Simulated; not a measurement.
# CdS (Hawleyite): what the settings do to the optical spectrum

Settings are changed, step by step, from a base run on CdS (Hawleyite).

Method: DFT, PBE, plane-wave PAW, default files, scalar-relativistic, independent-particle optical response without local fields.

In doubt: masses and optical values from hybrid runs of this build are listed as unsure, which bears on optical spectra.

### Step 1. Starting point

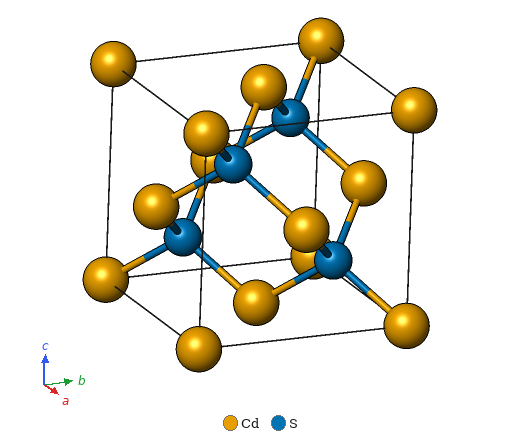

The starting structure, seen slightly off an axis (cadmium orange, sulfur blue). This picture shows the conventional cell, with its axes. Bonds to atoms that aren't drawn are left out. Some periodic images of atoms are drawn too.

### Step 2. Spectrum

With the density converged, the vertical transitions are summed over the zone.

input.yaml reads:

```yaml
crystal:
  lattice:
    - [0.0, 2.9165, 2.9165]
    - [2.9165, 0.0, 2.9165]
    - [2.9165, 2.9165, 0.0]
  atoms:
    - { symbol: Cd, position: [0.0, 0.0, 0.0] }
    - { symbol: S, position: [0.75, 0.75, 0.75] }
kpoints:
  mp_grid: { grid: [7, 7, 7] }
scf:
  occupations: { method: fixed }
hamiltonian:
  xc: pbe
  pseudopotentials: { kind: paw }
output:
  optics:
    e_range: [0, 20]
    de: 0.05
    sigma: 0.15
    nscf_kmesh: { grid: [8, 8, 8] }
    bands: { spectra_wanted_up_to: 20 }
```

Command:

```console
$ dft run input.yaml --threads 4 --pin off --max-ram 8192MiB --backend cpu --events-out ev --progress --plain --runs-dir out
```

Numbers of over 12 decimals in the logs are rounded to 6 here.

The log of the run:

```text
[...]
Crystal: 2 atoms, lattice volume = 49.615 Å³
Basis set: ecut = 420 eV, 941 PW (Γ)
Bands: 17, of which v1, the nominal top of the filled ones, is band 13 counted from 1 (12 counted from 0)
[...]
Space group: F-43m (ITA 216), of the structure as read, at distance tolerance 3.7e-5 Å
k-points: 20 of 343 (time reversal used)
[...]
preconditioner: auto → none  [insulator: Δε(μ)=1.140 eV  Ē_g=12.373 eV  n_scr=14 (ndim 8)  ℏωp=22.4 eV  f_vac=0.128  ε∞_Penn≈4.3]
[...]
SCF 1 converged in 8 iterations: F = -9157.807305 eV  dr2 = 3.30e-13
[...]
SCF converged after 8 iterations
Free energy (F): -9157.807305 eV
[...]
Fermi energy:    6.910637 eV
[...]
(head of the table of spectra)
# eps_inf(xx yy zz) = 6.511617 6.511617 6.511617
# eps_inf_bands = all
# eps_inf_summed_bands(xx yy zz) = 6.424709 6.424709 6.424709
# eps_inf_completed(xx yy zz) = 6.511617 6.511617 6.511617
# k_sum = mesh_cells
# eps2_relative_error = 0.0012
# eps_inf_relative_error = 0.0037
# f_sum_n_eff(xx yy zz) = 13.413917 13.413917 13.413917 of n_electrons = 26.000000
# f_sum_n_eff_momentum_only(xx yy zz) = 11.344978 11.344978 11.344978
# n_bands = 38
# n_bands_set_by = photon_energy
# valid_up_to_ev = 31.735012
# evaluated_top_ev = 137.350000
# all_electron_strengths = true
# band_completion = completed
# lanczos_steps = 7
# wanted_up_to_ev = 20.000000
# change_inside_cells = 0.0005 (estimated)
```

Elapsed: 3.9 s, on 4 threads of Intel Xeon 6975P-C (Granite Rapids), shared host; peak memory 0.79 GiB; 14 s of CPU time.

Numbers from this step:

* electronic dielectric constant ε∞, mean over x, y and z (by symmetry where fewer were run): 6.512
* absorption onset, first axis (α over 10⁴ cm⁻¹, or the direct gap if that lies higher): 1.183 eV
* main peak of Im epsilon, first axis: 5.729 eV
* photocurrent from vertical transitions in a film 500 nm thick on a perfect mirror (two passes), AM1.5G, no front reflection, all carriers collected: 40.04 mA/cm²
* least direct gap on the mesh: 1.145 eV
* bands summed: 38
* spectra valid up to: 31.74 eV
* program's estimate of the k-sum error in Im epsilon: 0.12 %
* electrons in the f-sum: 13.41

The Im ε, any direction has structure finer than the step of the table below, so its rows give means over 1 eV, whole bins alone (the curve runs from 0 to 20 eV). Peaks (eV: height): 3.9: 5.61, 5.8: 9.82, 7.0: 8.40.

Im ε, any direction against photon energy; means over each step:

```csv
photon energy (eV),"Im ε, any direction"
1,0.329
2,1.56
3,2.33
4,4.87
5,4.82
6,8.55
7,7.15
8,6.27
9,2.61
10,1.69
11,1.70
12,1.34
13,0.943
14,1.00
15,0.756
16,0.620
17,0.523
18,0.400
19,0.478
```

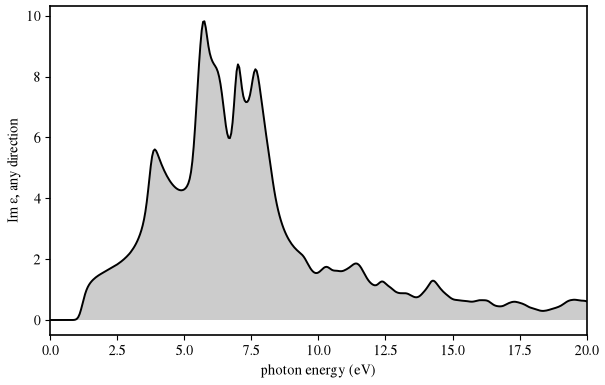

Im ε, any direction against photon energy.

### Step 3. Base functional on a coarse mesh, 7×7×7

A hybrid is affordable only on a coarse mesh and without interpolation, so the base functional is run as a yardstick in that way too.

input.yaml, the sections that differ from step 2:

```yaml
kpoints:
  mp_grid: { grid: [5, 5, 5] }
scf:
  occupations: { method: fixed }
  n_extra_bands: 12
output:
  optics:
    e_range: [0, 12]
    de: 0.05
    sigma: 0.2
    nscf_kmesh: { grid: [7, 7, 7] }
    kdotp_interpolation: "off"
    bands: scf
# crystal, hamiltonian: as in step 2
```

The log of the run:

```text
[...]
Crystal: 2 atoms, lattice volume = 49.615 Å³
Basis set: ecut = 420 eV, 941 PW (Γ)
Bands: 25, of which v1, the nominal top of the filled ones, is band 13 counted from 1 (12 counted from 0)
[...]
k-points: 10 of 125 (time reversal used)
[...]
SCF 1 converged in 8 iterations: F = -9157.799686 eV  dr2 = 9.25e-13
[...]
SCF converged after 8 iterations
Free energy (F): -9157.799686 eV
[...]
Fermi energy:    6.917027 eV
[...]
(head of the table of spectra)
# eps_inf(xx yy zz) = 6.986034 6.986034 6.986034
# eps_inf_bands = summed_by_request
# eps_inf_summed_bands(xx yy zz) = 6.986034 6.986034 6.986034
# k_sum = mesh_points (output.optics.kdotp_interpolation: off)
# eps_inf_relative_error = 0.1390
# f_sum_n_eff(xx yy zz) = 9.794851 9.794851 9.794851 of n_electrons = 26.000000
# f_sum_n_eff_momentum_only(xx yy zz) = 9.303318 9.303318 9.303318
# n_bands = 25
# valid_up_to_ev = 17.562396
# evaluated_top_ev = 125.000000
# all_electron_strengths = true
```

Run time: 0.92 s. Hardware: 4 threads; peak memory 0.44 GiB.

Read-outs, printed or worked out from the files:

| Quantity | Value |
| --- | --- |
| electronic dielectric constant ε∞, mean over x, y and z (by symmetry where fewer were run) | 6.986 |
| least direct gap on the mesh | 1.142 eV |
| bands summed | 25 |
| spectra valid up to | 17.56 eV |
| electrons in the f-sum | 9.795 |

The sum runs over mesh points 0.27 Å⁻¹ apart with no interpolation, so peaks are partly noise of the mesh and static values carry its error.

The runs together. Im ε against photon energy; read off at these points:

```csv
photon energy (eV),base run,"base functional on a coarse mesh, 7×7×7"
0.0,0,0
1.0,0.0423,2.64
2.0,1.57,0.741
3.0,2.23,1.93
4.0,5.46,4.09
5.0,4.29,3.56
5.6,9.03,10.6
5.8,9.61,9.85
6.0,8.61,6.13
7.0,8.40,10.8
7.6,8.14,6.25
8.0,6.41,6.66
9.0,2.50,2.28
10.0,1.56,2.15
11.0,1.64,1.74
12.0,1.18,1.34
13.0,0.888,-
14.0,1.00,-
15.0,0.690,-
16.0,0.650,-
17.0,0.512,-
18.0,0.383,-
19.0,0.453,-
20.0,0.613,-
```

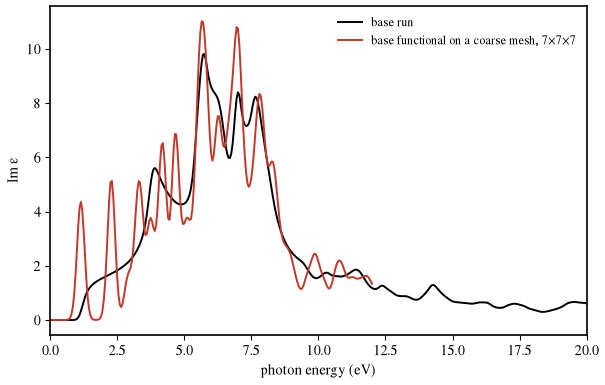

Im ε, plotted against photon energy.

ε∞ goes from 6.51 to 6.99 and the least direct gap goes from 1.15 to 1.14 eV, in 24 % of the base run's time. The lines are 0.2 eV wide here and 0.15 eV there, which moves peaks by itself. This run lacks the estimate for the higher bands; the summed bands alone gave 6.42 in the other.

### Step 4. Hybrid HSE06

A hybrid functional mixes in exact exchange, which opens the gap towards quasiparticle values at a higher cost.

This step: DFT, HSE06, plane-wave PAW, default files, scalar-relativistic, independent-particle optical response without local fields.

input.yaml: that of step 3 with these lines changed.

```diff
@@ -14,3 +14,3 @@
 hamiltonian:
-  xc: pbe
+  xc: hse06
   pseudopotentials: { kind: paw }
@@ -22,3 +22,2 @@
     nscf_kmesh: { grid: [7, 7, 7] }
-    kdotp_interpolation: "off"
     bands: scf
```

The log of the run:

```text
[...]
Crystal: 2 atoms, lattice volume = 49.615 Å³
Basis set: ecut = 420 eV, 941 PW (Γ)
Bands: 25, of which v1, the nominal top of the filled ones, is band 13 counted from 1 (12 counted from 0)
[...]
k-points: 10 of 125 (time reversal used)
[...]
SCF 3 converged in 7 iterations: F = -9162.181919 eV  dr2 = 2.56e-12
[...]
SCF 4 converged in 3 iterations: F = -9162.181919 eV  dr2 = 5.18e-12
[...]
Free energy (F): -9162.181919 eV
[...]
Fermi energy:    6.267362 eV
[...]
(head of the table of spectra)
# eps_inf(xx yy zz) = 4.883775 4.883775 4.883775
# eps_inf_bands = summed_by_request
# eps_inf_summed_bands(xx yy zz) = 4.883775 4.883775 4.883775
# k_sum = mesh_points (a hybrid's exchange is known at the k-points alone)
# f_sum_n_eff(xx yy zz) = 10.894095 10.894095 10.894095 of n_electrons = 26.000000
# f_sum_n_eff_momentum_only(xx yy zz) = 8.127857 8.127857 8.127857
# n_bands = 25
# valid_up_to_ev = 12.629441
# evaluated_top_ev = 132.100000
# all_electron_strengths = true
```

Run time: 2.4 min. Hardware: 4 threads; peak memory 1.1 GiB.

Numbers from this step:

| Property | Result |
| --- | --- |
| electronic dielectric constant ε∞, mean over x, y and z (by symmetry where fewer were run) | 4.884 |
| least direct gap on the mesh | 2.167 eV |
| spectra valid up to | 12.63 eV |
| electrons in the f-sum | 10.89 |

The sum runs over mesh points 0.27 Å⁻¹ apart with no interpolation, so peaks are partly noise of the mesh and static values carry its error.

The Im ε has structure finer than the step of the table below, so its rows give means over 0.5 eV, whole bins alone (the curve runs from 0 to 12 eV). Peaks (eV: height): yardstick 2.30: 5.13, 3.30: 5.13, 4.20: 6.52, 4.65: 6.86, 5.65: 11.0, 6.95: 10.8, 7.80: 8.34; hybrid HSE06 4.45: 3.68, 5.35: 5.08, 5.90: 6.19, 6.75: 8.68, 7.40: 7.73, 8.15: 10.3, 8.90: 7.30.

The runs together. Im ε against photon energy; means over each step:

```csv
photon energy (eV),yardstick,hybrid HSE06
0.5,0.00938,0
1.0,2.39,0
1.5,0.697,0.00198
2.0,1.54,0.815
2.5,2.29,0.320
3.0,2.33,0.982
3.5,3.99,1.61
4.0,4.66,1.28
4.5,5.26,2.92
5.0,4.05,3.15
5.5,8.04,3.98
6.0,7.44,4.63
6.5,7.09,5.65
7.0,9.24,7.01
7.5,5.92,6.45
8.0,6.87,8.24
8.5,4.30,6.13
9.0,2.18,6.56
9.5,1.54,5.38
10.0,2.05,2.90
10.5,1.54,1.62
11.0,1.82,1.81
11.5,1.57,1.54
```

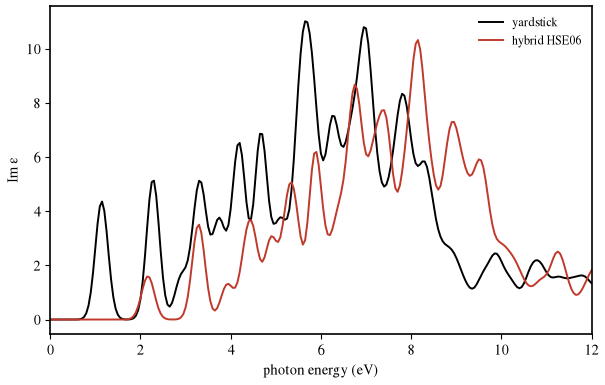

Im ε against photon energy.

Against “base functional on a coarse mesh, 7×7×7”: ε∞ goes from 6.99 to 4.88 and the least direct gap goes from 1.14 to 2.17 eV, at 154 times that run's time.

### Step 5. Functional LDA

Another local or semilocal functional on the same cell shows how much of the result is the choice of functional.

This step: DFT, LDA, plane-wave PAW, default files, scalar-relativistic, independent-particle optical response without local fields.

input.yaml reads:

```yaml
crystal:
  lattice:
    - [0.0, 2.9165, 2.9165]
    - [2.9165, 0.0, 2.9165]
    - [2.9165, 2.9165, 0.0]
  atoms:
    - { symbol: Cd, position: [0.0, 0.0, 0.0] }
    - { symbol: S, position: [0.75, 0.75, 0.75] }
kpoints:
  mp_grid: { grid: [7, 7, 7] }
scf:
  occupations: { method: fixed }
hamiltonian:
  xc: lda
  pseudopotentials: { kind: paw }
output:
  optics:
    e_range: [0, 20]
    de: 0.05
    sigma: 0.15
    nscf_kmesh: { grid: [8, 8, 8] }
    bands: { spectra_wanted_up_to: 20 }
```

The log of the run:

```text
[...]
Crystal: 2 atoms, lattice volume = 49.615 Å³
Basis set: ecut = 420 eV, 941 PW (Γ)
Bands: 17, of which v1, the nominal top of the filled ones, is band 13 counted from 1 (12 counted from 0)
[...]
k-points: 20 of 343 (time reversal used)
[...]
SCF 1 converged in 8 iterations: F = -8988.628715 eV  dr2 = 2.91e-12
[...]
SCF converged after 8 iterations
Free energy (F): -8988.628715 eV
[...]
Fermi energy:    6.628964 eV
[...]
(head of the table of spectra)
# eps_inf(xx yy zz) = 7.204203 7.204203 7.204203
# eps_inf_bands = all
# eps_inf_summed_bands(xx yy zz) = 7.117055 7.117055 7.117055
# eps_inf_completed(xx yy zz) = 7.204203 7.204203 7.204203
# k_sum = mesh_cells
# eps2_relative_error = 0.0012
# eps_inf_relative_error = 0.0037
# f_sum_n_eff(xx yy zz) = 13.442233 13.442233 13.442233 of n_electrons = 26.000000
# f_sum_n_eff_momentum_only(xx yy zz) = 11.409052 11.409052 11.409052
# n_bands = 38
# n_bands_set_by = photon_energy
# valid_up_to_ev = 31.521573
# evaluated_top_ev = 136.950000
# all_electron_strengths = true
# band_completion = completed
# lanczos_steps = 7
# wanted_up_to_ev = 20.000000
# change_inside_cells = 0.0005 (estimated)
```

Wall time 4 s (4 threads); peak memory 0.78 GiB.

Numbers from this step:

| Quantity | Value |
| --- | --- |
| electronic dielectric constant ε∞, mean over x, y and z (by symmetry where fewer were run) | 7.204 |
| absorption onset, first axis (α over 10⁴ cm⁻¹, or the direct gap if that lies higher) | 0.9170 eV |
| main peak of Im epsilon, first axis | 5.538 eV |
| photocurrent from vertical transitions in a film 500 nm thick on a perfect mirror (two passes), AM1.5G, no front reflection, all carriers collected | 49.94 mA/cm² |
| least direct gap on the mesh | 0.8634 eV |
| bands summed | 38 |
| spectra valid up to | 31.52 eV |
| electrons in the f-sum | 13.44 |

The Im ε has structure finer than the step of the table below, so its rows give means over 1 eV, whole bins alone (the curve runs from 0 to 20 eV). Peaks (eV: height): base run 3.9: 5.61, 5.8: 9.82, 7.0: 8.40; functional LDA 3.6: 6.01, 5.5: 10.2, 6.8: 8.61.

The runs together. The Im ε by photon energy; means over each step:

```csv
photon energy (eV),base run,functional LDA
1,0.329,0.829
2,1.56,1.90
3,2.33,3.08
4,4.87,5.26
5,4.82,5.94
6,8.55,8.32
7,7.15,7.56
8,6.27,5.60
9,2.61,2.36
10,1.69,1.65
11,1.70,1.69
12,1.34,1.22
13,0.943,0.887
14,1.00,1.06
15,0.756,0.697
16,0.620,0.596
17,0.523,0.536
18,0.400,0.375
19,0.478,0.499
```

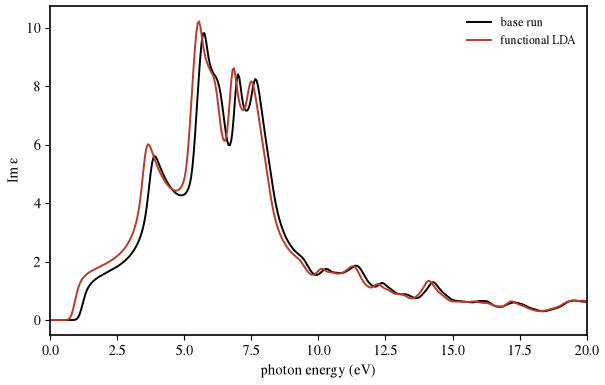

Im ε against photon energy.

ε∞ goes from 6.51 to 7.20, the least direct gap goes from 1.15 to 0.863 eV, the onset goes from 1.18 to 0.917 eV and the main peak goes from 5.73 to 5.54 eV, at about the same cost.

### Step 6. Functional r2SCAN

r2SCAN is a meta-GGA; through the kinetic-energy density it tends to open gaps somewhat over a GGA.

This step: DFT, r2SCAN, plane-wave PAW, default files, scalar-relativistic, independent-particle optical response without local fields.

input.yaml: that of step 5 with these lines changed.

```diff
@@ -13,3 +13,3 @@
 hamiltonian:
-  xc: lda
+  xc: r2scan
   pseudopotentials: { kind: paw }
```

The log of the run:

```text
[...]
Crystal: 2 atoms, lattice volume = 49.615 Å³
Basis set: ecut = 500 eV, 1243 PW (Γ), exchange–correlation on 128×128×128 points (64 copies of the dense FFT grid, shifted against one another)
Bands: 17, of which v1, the nominal top of the filled ones, is band 13 counted from 1 (12 counted from 0)
[...]
k-points: 20 of 343 (time reversal used)
[...]
SCF 1 converged in 8 iterations: F = -9175.604771 eV  dr2 = 1.91e-12
[...]
SCF converged after 8 iterations
Free energy (F): -9175.604771 eV
[...]
Fermi energy:    6.643269 eV
[...]
(head of the table of spectra)
# eps_inf(xx yy zz) = 5.673556 5.673556 5.673556
# eps_inf_bands = all
# eps_inf_summed_bands(xx yy zz) = 5.588662 5.588662 5.588662
# eps_inf_completed(xx yy zz) = 5.673556 5.673556 5.673556
# k_sum = mesh_cells
# eps2_relative_error = 0.0011
# eps_inf_relative_error = 0.0038
# f_sum_n_eff(xx yy zz) = 13.935884 13.935884 13.935884 of n_electrons = 26.000000
# f_sum_n_eff_momentum_only(xx yy zz) = 10.764790 10.764790 10.764790
# n_bands = 38
# n_bands_set_by = photon_energy
# valid_up_to_ev = 33.049832
# evaluated_top_ev = 141.600000
# all_electron_strengths = true
# band_completion = completed
# lanczos_steps = 7
# wanted_up_to_ev = 20.000000
# change_inside_cells = 0.0005 (estimated)
```

Run time: 5.8 s. Hardware: 4 threads; peak memory 0.9 GiB.

Numbers from this step:

```
electronic dielectric constant ε∞, mean over x, y and z (by symmetry where fewer were run)                                                          : 5.674
absorption onset, first axis (α over 10⁴ cm⁻¹, or the direct gap if that lies higher)                                                               : 1.621 eV
main peak of Im epsilon, first axis                                                                                                                 : 6.115 eV
centre of weight of the strongest loss peak in the window                                                                                           : 16.48 eV
photocurrent from vertical transitions in a film 500 nm thick on a perfect mirror (two passes), AM1.5G, no front reflection, all carriers collected : 24.10 mA/cm²
least direct gap on the mesh                                                                                                                        : 1.595 eV
spectra valid up to                                                                                                                                 : 33.05 eV
program's estimate of the k-sum error in Im epsilon                                                                                                 : 0.11 %
electrons in the f-sum                                                                                                                              : 13.94
```

[end of part 1 of 2]

[Logs are printed without paths, hosts, clocks, repeated set-up lines and the standing remarks that a program may print on its own settings, such as how far it seeks lower states.]

[Hosts, paths, dates, database ids (printed as entryN), source tags and the programs' standing remarks are cut or masked in the printed files.]
